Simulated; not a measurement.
# Geometry relaxation, with input and output: GaAuN (part 1 of 4)

- system: GaAuN (interface cell, 36 atoms in the cell)
- method: DFT PBE, scalar-relativistic, plane waves, PAW, no spin polarisation

The structure derives from an entry of the Crystallography Open Database. It belongs to a series of runs on one base structure; here: film shifted by (0.5, 0.5) in the plane.

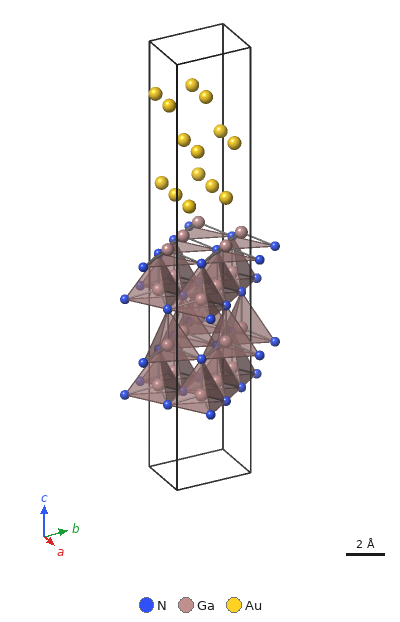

Fig. 1: The input geometry (polyhedral view of the cell of the calculation, with the vacuum cut short, seen slightly off an axis; polyhedra are completed across the faces of the cell).

Key numbers:

```json
{"quantity": "outcome", "value": "converged"}
{"quantity": "electrons treated", "value": "444"}
{"quantity": "free energy", "value": "−207799.4923 eV"}
{"quantity": "work function, top face", "value": "5.40 eV"}
{"quantity": "work function, bottom face", "value": "6.29 eV"}
{"quantity": "Fermi energy", "value": "5.721 eV"}
{"quantity": "gap on the k-point mesh", "value": "none (metallic)"}
{"quantity": "final volume", "value": "843.48 Å³"}
{"quantity": "work function (upper face)", "value": "5.40 eV"}
{"quantity": "largest force (length of the vector) at the end", "value": "0.023 eV/Å"}
{"quantity": "hardware", "value": "8 threads of Intel Xeon (Sapphire Rapids), 32 GiB of memory available, shared host"}
{"quantity": "wall time", "value": "20 min (CPU time 2.6 h)"}
{"quantity": "peak memory", "value": "12 GiB"}
```

The program warns: the exchange-correlation potential is rough where the density is thin. Spin–orbit coupling is left out, which matters for Au.

Input:
```yaml
crystal:
  lattice:
    - [5.5744824363, 0.0, 0.0]
    - [-2.7872412181, 4.8276434027, 0.0]
    - [0.0, 0.0, 31.342774132]
  atoms:
    - { symbol: "N", position: [0.3333333333, 0.3333333333, 0.2392896037] }
    - { symbol: "N", position: [0.6666666667, 0.0, 0.2392896037] }
    - { symbol: "N", position: [0.0, 0.6666666667, 0.2392896037] }
    - { symbol: Ga, position: [0.0, 0.3333333333, 0.2599091448] }
    - { symbol: Ga, position: [0.3333333333, 0.0, 0.2599091448] }
    - { symbol: Ga, position: [0.6666666667, 0.6666666667, 0.2599091448] }
    - { symbol: "N", position: [0.0, 0.3333333333, 0.3229297822] }
    - { symbol: "N", position: [0.3333333333, 0.0, 0.3229297822] }
    - { symbol: "N", position: [0.6666666667, 0.6666666667, 0.3229297822] }
    - { symbol: Ga, position: [0.3333333333, 0.3333333333, 0.3435493234] }
    - { symbol: Ga, position: [0.6666666667, 0.0, 0.3435493234] }
    - { symbol: Ga, position: [0.0, 0.6666666667, 0.3435493234] }
    - { symbol: "N", position: [0.3333333333, 0.3333333333, 0.4065699608] }
    - { symbol: "N", position: [0.6666666667, 0.0, 0.4065699608] }
    - { symbol: "N", position: [0.0, 0.6666666667, 0.4065699608] }
    - { symbol: Ga, position: [0.0, 0.3333333333, 0.427189502] }
    - { symbol: Ga, position: [0.3333333333, 0.0, 0.427189502] }
    - { symbol: Ga, position: [0.6666666667, 0.6666666667, 0.427189502] }
    - { symbol: "N", position: [0.0, 0.3333333333, 0.4902101393] }
    - { symbol: "N", position: [0.3333333333, 0.0, 0.4902101393] }
    - { symbol: "N", position: [0.6666666667, 0.6666666667, 0.4902101393] }
    - { symbol: Ga, position: [0.3333333333, 0.3333333333, 0.5108296805] }
    - { symbol: Ga, position: [0.6666666667, 0.0, 0.5108296805] }
    - { symbol: Ga, position: [0.0, 0.6666666667, 0.5108296805] }
    - { symbol: Au, position: [0.5, 0.1666666667, 0.595059621] }
    - { symbol: Au, position: [0.0, 0.1666666667, 0.595059621] }
    - { symbol: Au, position: [0.5, 0.6666666667, 0.595059621] }
    - { symbol: Au, position: [0.0, 0.6666666667, 0.595059621] }
    - { symbol: Au, position: [0.3177146072, 0.3489520595, 0.6778850087] }
    - { symbol: Au, position: [0.8177146072, 0.3489520595, 0.6778850087] }
    - { symbol: Au, position: [0.3177146072, 0.8489520595, 0.6778850087] }
    - { symbol: Au, position: [0.8177146072, 0.8489520595, 0.6778850087] }
    - { symbol: Au, position: [0.1354292144, 0.5312374523, 0.7607103963] }
    - { symbol: Au, position: [0.6354292144, 0.5312374523, 0.7607103963] }
    - { symbol: Au, position: [0.1354292144, 0.0312374523, 0.7607103963] }
    - { symbol: Au, position: [0.6354292144, 0.0312374523, 0.7607103963] }
basis:
  ecutwfc: 420
kpoints:
  mp_grid: { grid: [9, 9, 1] }
hamiltonian:
  xc: pbe
scf:
  occupations: { method: gaussian, width: 0.1 }
output:
  forces: true
  eigenvalues: true
  populations: true
  write_density: true
  write_potential: true
  elf: true
  volumetric_format: npy
relax:
  adjacent_minimum: "off"
  f_tol: 0.03
  max_steps: 70
efield:
  axis: 3
  dipole_correction: true
  ramp_width: 0.04
```

Launched with:
```bash
dft run input.yaml --threads 8 --pin off --max-ram 20480MiB --backend cpu --events-out ev --progress --plain --runs-dir out
```

Log:
```
Engine: dft, x86_64-unknown-linux-gnu
Pseudopotentials: kind: paw
Pseudopotential: N, paw, valence charge 5, recommended cutoff 420 eV (normal), N.paw
Pseudopotential: Ga, paw, valence charge 13, recommended cutoff 420 eV (normal), Ga.paw
Pseudopotential: Au, paw, valence charge 19, recommended cutoff 420 eV (normal), Au.paw
Functional definition: PBE
  parameter kappa = 0.804
  parameter beta = 0.06672455060314922
  exchange = pbe_x(kappa = kappa, mu = beta*pi^2/3)
  correlation = pbe_c(beta = beta)
Crystal: 36 atoms, lattice volume = 843.485 Å³
Basis set: ecut = 420 eV, 16593 PW (Γ), exchange–correlation on 80×80×432 points (8 copies of the dense FFT grid, shifted against one another)
Bands: 267, of which v1, the nominal top of the filled ones, is band 222 counted from 1 (221 counted from 0)
Symmetry: 1 space group operations
Space group: P1 (ITA 1), of the structure as read, at distance tolerance 9.4e-5 Å
k-points: 41 of 81 (time reversal used)
Non-local potential: N, projectors of the file, l = 0: 2, l = 1: 2, l = 2: 1
Non-local potential: Ga, projectors of the file, l = 0: 2, l = 1: 2, l = 2: 3, l = 3: 1
Non-local potential: Au, projectors of the file, l = 0: 3, l = 1: 2, l = 2: 2, l = 3: 1
PAW form: soft (Blöchl's): semilocal exchange-correlation on the pseudo side does not see the compensation charge
PAW one-centre angular grid: N, 110 points (default); XC on 64 Gauss nodes
PAW one-centre angular grid: Ga, 590 points (default); XC on 64 Gauss nodes
PAW one-centre angular grid: Au, 590 points (default); XC on 64 Gauss nodes
Initial density: superposition of atomic densities (neutral atoms: chi_scale 0, normalization atom), corrected by the library's trained network
Initial wavefunctions: pseudopotential atomic-orbital guess
Functional: x = pbe(κ = 0.804, μ = 0.2195149727645171), c = pbe(β = 0.06672455060314922)
SCF iter   1: F=—  HF=-207798.395528 eV  |F-HF|=—  |Δ(HF+E_count)|=         —  Δρ=3.77e-3  dr2=2.08e0  ethr=1.77e-3  p=0.392 e·Å  D=8.41e-2 V/Å  ΔV_dip=-2.64 eV  dr2_dipole=1.79e0  V_vac-E_F(+/−)=4.76/7.39 eV  ⟨swp⟩=6.5  Hψ=42203  notcnv=0  defer=1076
efield: sawtooth ramp at fractional position 0.9800 (placed from the atoms, in the widest stretch of the axis that holds none; the zero of the levels goes with the place), width 0.0400; the density the first Hamiltonian is built on has a dipole p = 0.392 e·Å; the dipole correction subtracts the counter field D = 8.41e-2 V/Å, which shifts the + side's vacuum level by -2.64 eV against the − side's; the planar-averaged density in the ramp window peaks in size at 6.3e-5 e/Å³
preconditioner: auto → LDOS  [metal: Δε(μ)=0.006 eV  Ē_g=13.252 eV  σ=0.100 eV  W_gap=0.04  n_scr=204 (ndim 8)  ℏωp=23.9 eV  f_vac=0.389  D(μ)=24.50/eV (n_scr^D=166)  β→1.0]
SCF iter   2: F=—  HF=-207798.596364 eV  |F-HF|=—  |Δ(HF+E_count)|=   2.01e-1  Δρ=6.47e-3  dr2=7.43e0  ethr=4.68e-4  p=0.263 e·Å  D=5.64e-2 V/Å  ΔV_dip=-1.77 eV  dr2_dipole=2.07e0  V_vac-E_F(+/−)=5.74/7.51 eV  ⟨swp⟩=2.0  Hψ=14347  notcnv=0  defer=1462  recentre
SCF iter   3: F=—  HF=-207798.352104 eV  |F-HF|=—  |Δ(HF+E_count)|=   2.44e-1  Δρ=2.01e-3  dr2=4.23e-1  ethr=4.68e-4  p=0.346 e·Å  D=7.42e-2 V/Å  ΔV_dip=-2.33 eV  dr2_dipole=4.16e-1  V_vac-E_F(+/−)=5.13/7.45 eV  ⟨swp⟩=2.0  Hψ=11239  notcnv=0  defer=1454
SCF iter   4: F=—  HF=-207798.343689 eV  |F-HF|=—  |Δ(HF+E_count)|=   8.41e-3  Δρ=1.08e-3  dr2=4.67e-2  ethr=9.52e-5  p=0.330 e·Å  D=7.08e-2 V/Å  ΔV_dip=-2.22 eV  dr2_dipole=6.37e-4  V_vac-E_F(+/−)=5.28/7.50 eV  ⟨swp⟩=1.0  Hψ=12580  notcnv=0  defer=1256
SCF iter   5: F=—  HF=-207798.339677 eV  |F-HF|=—  |Δ(HF+E_count)|=   4.01e-3  Δρ=7.95e-4  dr2=2.24e-2  ethr=1.05e-5  p=0.317 e·Å  D=6.81e-2 V/Å  ΔV_dip=-2.13 eV  dr2_dipole=4.15e-4  V_vac-E_F(+/−)=5.38/7.51 eV  ⟨swp⟩=2.0  Hψ=11280  notcnv=0  defer=1256
SCF iter   6: F=—  HF=-207798.341454 eV  |F-HF|=—  |Δ(HF+E_count)|=   1.78e-3  Δρ=8.06e-4  dr2=1.78e-2  ethr=5.05e-6  p=0.320 e·Å  D=6.86e-2 V/Å  ΔV_dip=-2.15 eV  dr2_dipole=5.79e-3  V_vac-E_F(+/−)=5.36/7.51 eV  ⟨swp⟩=2.0  Hψ=16232  notcnv=0  defer=1257
SCF iter   7: F=—  HF=-207798.340561 eV  |F-HF|=—  |Δ(HF+E_count)|=   8.93e-4  Δρ=4.72e-4  dr2=7.66e-3  ethr=4.01e-6  p=0.316 e·Å  D=6.79e-2 V/Å  ΔV_dip=-2.13 eV  dr2_dipole=8.83e-5  V_vac-E_F(+/−)=5.39/7.52 eV  ⟨swp⟩=2.0  Hψ=15473  notcnv=0  defer=1257
SCF iter   8: F=—  HF=-207798.340230 eV  |F-HF|=—  |Δ(HF+E_count)|=   3.31e-4  Δρ=2.94e-4  dr2=2.01e-3  ethr=1.73e-6  p=0.319 e·Å  D=6.85e-2 V/Å  ΔV_dip=-2.15 eV  dr2_dipole=2.69e-5  V_vac-E_F(+/−)=5.37/7.52 eV  ⟨swp⟩=2.0  Hψ=13198  notcnv=0  defer=1257
SCF iter   9: F=—  HF=-207798.340118 eV  |F-HF|=—  |Δ(HF+E_count)|=   1.12e-4  Δρ=1.61e-4  dr2=3.99e-4  ethr=4.52e-7  p=0.319 e·Å  D=6.83e-2 V/Å  ΔV_dip=-2.14 eV  dr2_dipole=1.61e-5  V_vac-E_F(+/−)=5.37/7.51 eV  ⟨swp⟩=2.0  Hψ=15803  notcnv=0  defer=1257
SCF iter  10: F=—  HF=-207798.340115 eV  |F-HF|=—  |Δ(HF+E_count)|=   2.78e-6  Δρ=1.19e-4  dr2=2.22e-4  ethr=8.98e-8  p=0.318 e·Å  D=6.82e-2 V/Å  ΔV_dip=-2.14 eV  dr2_dipole=4.49e-6  V_vac-E_F(+/−)=5.37/7.51 eV  ⟨swp⟩=2.0  Hψ=15799  notcnv=0  defer=1259
SCF iter  11: F=—  HF=-207798.340108 eV  |F-HF|=—  |Δ(HF+E_count)|=   6.73e-6  Δρ=8.69e-5  dr2=9.07e-5  ethr=5.00e-8  p=0.317 e·Å  D=6.81e-2 V/Å  ΔV_dip=-2.13 eV  dr2_dipole=2.28e-6  V_vac-E_F(+/−)=5.37/7.51 eV  ⟨swp⟩=2.0  Hψ=13500  notcnv=0  defer=1259
SCF iter  12: F=—  HF=-207798.340133 eV  |F-HF|=—  |Δ(HF+E_count)|=   2.49e-5  Δρ=5.50e-5  dr2=2.61e-5  ethr=2.04e-8  p=0.317 e·Å  D=6.79e-2 V/Å  ΔV_dip=-2.13 eV  dr2_dipole=1.80e-7  V_vac-E_F(+/−)=5.37/7.50 eV  ⟨swp⟩=2.0  Hψ=14721  notcnv=0  defer=1259
SCF iter  13: F=-207798.340138 eV  HF=-207798.340140 eV  |F-HF|=2.05e-6  |Δ(HF+E_count)|=   6.66e-6  Δρ=3.55e-5  dr2=1.55e-5  ethr=5.07e-9  p=0.316 e·Å  D=6.79e-2 V/Å  ΔV_dip=-2.13 eV  dr2_dipole=2.01e-6  V_vac-E_F(+/−)=5.37/7.50 eV  ⟨swp⟩=27.9  Hψ=139597  notcnv=0
SCF 1 converged in 13 iterations: F = -207798.340138 eV  dr2 = 1.55e-5
  greatest PAW one-centre occupation: 1.000 electrons in one spin orbital (limit 2), on the Au atom at site 27 (counted from 0), in its partial waves of l = 0
relax step   1: F+E_penalty+E_count = -207798.34013754 eV  Δ(F+E_penalty+E_count) = +0.000e0 eV  max|allowed force component| = 1.900e0 eV/Å  Δτ_max = 0.0000 Å  (13 SCF iters, dr2 threshold 2.25e-5 eV, accepted)
Initial density: handed on by an earlier stage of this run
Initial wavefunctions: those handed on with the density
iter 1 solved again at ethr=1.95e-4 eV; its pass at ethr=3.10e-3 eV (dr2=8.64e-1 eV) is discarded
SCF iter   1: F=—  HF=-207799.176508 eV  |F-HF|=—  |Δ(HF+E_count)|=         —  Δρ=8.48e-3  dr2=8.96e-1  ethr=1.95e-4  p=0.316 e·Å  D=6.79e-2 V/Å  ΔV_dip=-2.13 eV  dr2_dipole=2.44e-1  V_vac-E_F(+/−)=5.44/7.56 eV  ⟨swp⟩=1.2  Hψ=34212  notcnv=0  defer=1267
efield: sawtooth ramp at fractional position 0.9800 (handed on by an earlier solve), width 0.0400; the density the first Hamiltonian is built on has a dipole p = 0.316 e·Å; the dipole correction subtracts the counter field D = 6.79e-2 V/Å, which shifts the + side's vacuum level by -2.13 eV against the − side's; the planar-averaged density in the ramp window peaks in size at 1.0e-5 e/Å³
preconditioner: auto → LDOS  [metal: Δε(μ)=0.007 eV  Ē_g=13.321 eV  σ=0.100 eV  W_gap=0.04  n_scr=204 (ndim 8)  ℏωp=23.9 eV  f_vac=0.388  D(μ)=30.89/eV (n_scr^D=240)  β→1.0]
SCF iter   2: F=—  HF=-207799.145628 eV  |F-HF|=—  |Δ(HF+E_count)|=   3.09e-2  Δρ=8.74e-3  dr2=3.89e0  ethr=1.95e-4  p=0.319 e·Å  D=6.85e-2 V/Å  ΔV_dip=-2.15 eV  dr2_dipole=3.10e0  V_vac-E_F(+/−)=5.17/7.31 eV  ⟨swp⟩=3.0  Hψ=19463  notcnv=0  defer=1267  recentre
SCF iter   3: F=—  HF=-207799.015792 eV  |F-HF|=—  |Δ(HF+E_count)|=   1.30e-1  Δρ=1.70e-3  dr2=7.27e-2  ethr=1.95e-4  p=0.296 e·Å  D=6.35e-2 V/Å  ΔV_dip=-1.99 eV  dr2_dipole=5.28e-3  V_vac-E_F(+/−)=5.39/7.38 eV  ⟨swp⟩=2.0  Hψ=17067  notcnv=0  defer=1476
SCF iter   4: F=—  HF=-207799.011929 eV  |F-HF|=—  |Δ(HF+E_count)|=   3.86e-3  Δρ=1.24e-3  dr2=3.45e-2  ethr=1.64e-5  p=0.290 e·Å  D=6.22e-2 V/Å  ΔV_dip=-1.95 eV  dr2_dipole=4.77e-4  V_vac-E_F(+/−)=5.32/7.27 eV  ⟨swp⟩=2.1  Hψ=13737  notcnv=0  defer=1476
SCF iter   5: F=—  HF=-207799.008977 eV  |F-HF|=—  |Δ(HF+E_count)|=   2.95e-3  Δρ=9.02e-4  dr2=2.42e-2  ethr=7.78e-6  p=0.271 e·Å  D=5.82e-2 V/Å  ΔV_dip=-1.82 eV  dr2_dipole=9.33e-4  V_vac-E_F(+/−)=5.41/7.24 eV  ⟨swp⟩=2.4  Hψ=15823  notcnv=0  defer=1476
SCF iter   6: F=—  HF=-207799.008068 eV  |F-HF|=—  |Δ(HF+E_count)|=   9.09e-4  Δρ=7.27e-4  dr2=1.26e-2  ethr=5.46e-6  p=0.269 e·Å  D=5.76e-2 V/Å  ΔV_dip=-1.81 eV  dr2_dipole=4.49e-3  V_vac-E_F(+/−)=5.38/7.18 eV  ⟨swp⟩=2.0  Hψ=14082  notcnv=0  defer=1484
SCF iter   7: F=—  HF=-207799.008053 eV  |F-HF|=—  |Δ(HF+E_count)|=   1.49e-5  Δρ=5.76e-4  dr2=6.41e-3  ethr=2.83e-6  p=0.260 e·Å  D=5.58e-2 V/Å  ΔV_dip=-1.75 eV  dr2_dipole=1.44e-3  V_vac-E_F(+/−)=5.39/7.13 eV  ⟨swp⟩=2.0  Hψ=12379  notcnv=0  defer=1485
SCF iter   8: F=—  HF=-207799.008041 eV  |F-HF|=—  |Δ(HF+E_count)|=   1.20e-5  Δρ=4.32e-4  dr2=3.01e-3  ethr=1.44e-6  p=0.257 e·Å  D=5.51e-2 V/Å  ΔV_dip=-1.73 eV  dr2_dipole=8.27e-4  V_vac-E_F(+/−)=5.38/7.10 eV  ⟨swp⟩=2.0  Hψ=12730  notcnv=0  defer=1485
SCF iter   9: F=—  HF=-207799.008265 eV  |F-HF|=—  |Δ(HF+E_count)|=   2.24e-4  Δρ=2.98e-4  dr2=1.64e-3  ethr=6.79e-7  p=0.256 e·Å  D=5.50e-2 V/Å  ΔV_dip=-1.72 eV  dr2_dipole=5.58e-4  V_vac-E_F(+/−)=5.38/7.10 eV  ⟨swp⟩=2.0  Hψ=12363  notcnv=0  defer=1485
SCF iter  10: F=—  HF=-207799.008283 eV  |F-HF|=—  |Δ(HF+E_count)|=   1.80e-5  Δρ=1.52e-4  dr2=5.98e-4  ethr=3.70e-7  p=0.257 e·Å  D=5.51e-2 V/Å  ΔV_dip=-1.73 eV  dr2_dipole=1.77e-4  V_vac-E_F(+/−)=5.38/7.11 eV  ⟨swp⟩=2.0  Hψ=14894  notcnv=0  defer=1485
SCF iter  11: F=—  HF=-207799.008318 eV  |F-HF|=—  |Δ(HF+E_count)|=   3.52e-5  Δρ=7.51e-5  dr2=2.23e-4  ethr=1.35e-7  p=0.258 e·Å  D=5.53e-2 V/Å  ΔV_dip=-1.73 eV  dr2_dipole=7.62e-5  V_vac-E_F(+/−)=5.38/7.11 eV  ⟨swp⟩=2.0  Hψ=13809  notcnv=0  defer=1485
SCF iter  12: F=-207799.008282 eV  HF=-207799.008328 eV  |F-HF|=4.61e-5  |Δ(HF+E_count)|=   1.01e-5  Δρ=4.33e-5  dr2=5.11e-5  ethr=2.25e-8  p=0.259 e·Å  D=5.55e-2 V/Å  ΔV_dip=-1.74 eV  dr2_dipole=1.00e-5  V_vac-E_F(+/−)=5.38/7.12 eV  ⟨swp⟩=24.0  Hψ=129012  notcnv=0
SCF 2 converged in 12 iterations: F = -207799.008282 eV  dr2 = 5.11e-5
[... from here on the iterations of each SCF are left out, up to the last one ...]
relax step   2: F+E_penalty+E_count = -207799.00828232 eV  Δ(F+E_penalty+E_count) = -6.681e-1 eV  max|allowed force component| = 1.341e0 eV/Å  Δτ_max = 0.1950 Å  (12 SCF iters, dr2 threshold 1.00e-4 eV, accepted)
[... from here on the SCF iterations and repeated set-up lines of each step are left out, up to the last step ...]
SCF 3 converged in 10 iterations: F = -207799.407492 eV  dr2 = 8.43e-5
relax step   3: F+E_penalty+E_count = -207799.40749247 eV  Δ(F+E_penalty+E_count) = -3.992e-1 eV  max|allowed force component| = 4.781e-1 eV/Å  Δτ_max = 0.1475 Å  (10 SCF iters, dr2 threshold 1.00e-4 eV, accepted)
SCF 4 converged in 10 iterations: F = -207799.481305 eV  dr2 = 1.83e-5
relax step   4: F+E_penalty+E_count = -207799.48130531 eV  Δ(F+E_penalty+E_count) = -7.381e-2 eV  max|allowed force component| = 1.560e-1 eV/Å  Δτ_max = 0.0633 Å  (10 SCF iters, dr2 threshold 2.91e-5 eV, accepted)
SCF 5 converged in 11 iterations: F = -207799.490698 eV  dr2 = 1.06e-6
relax step   5: F+E_penalty+E_count = -207799.49069844 eV  Δ(F+E_penalty+E_count) = -9.393e-3 eV  max|allowed force component| = 7.820e-2 eV/Å  Δτ_max = 0.0478 Å  (11 SCF iters, dr2 threshold 2.59e-6 eV, accepted)
```
